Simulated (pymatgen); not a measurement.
# Indexing a cubic powder pattern

A cubic substance gives the powder pattern below with neutrons of 1.494 Å. The first seven lines stand at 2θ = 24.47°, 28.33°, 40.49°, 47.88°, 50.15°, 58.60° and 64.45°. What is the lattice, and how long is the edge of its cell?

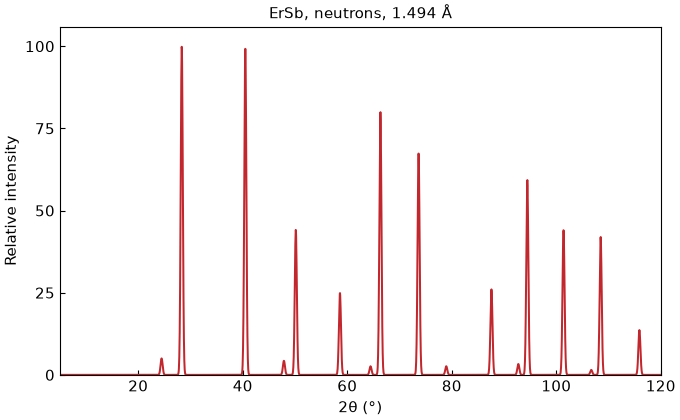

## Solution

For a cubic cell sin² θ = λ²(h² + k² + l²)/(4a²), so the values of sin² θ stand to each other as sums of three squares. Divided by the first they become whole only when multiplied by 3:

| 2θ (°) | sin² θ | ratio to the first | × 3 | hkl | a (Å) |
| --- | --- | --- | --- | --- | --- |
| 24.47 | 0.04491 | 1.000 | 3 | 111 | 6.105 |
| 28.33 | 0.05989 | 1.333 | 4 | 200 | 6.105 |
| 40.49 | 0.11974 | 2.666 | 8 | 220 | 6.106 |
| 47.88 | 0.16466 | 3.666 | 11 | 311 | 6.106 |
| 50.15 | 0.17961 | 3.999 | 12 | 222 | 6.106 |
| 58.60 | 0.23950 | 5.333 | 16 | 400 | 6.106 |
| 64.45 | 0.28435 | 6.331 | 19 | 331 | 6.106 |

The sums 3, 4, 8, 11, 12, 16, 19 belong to indices that are all even or all odd ((111), (200), (220), (311), (222), (400), (331)), which marks a face-centred lattice. Each line then gives a = λ√(h² + k² + l²)/(2 sin θ); the mean is 6.106 Å. The pattern is a simulation for ErSb, whose cell in it measures 6.106 Å. Lines under 0.5 % of the strongest are left out.

Measured cost: 1.3 s on 1 thread of Arm Neoverse V2, shared host (pymatgen, neutron powder pattern, ErSb).
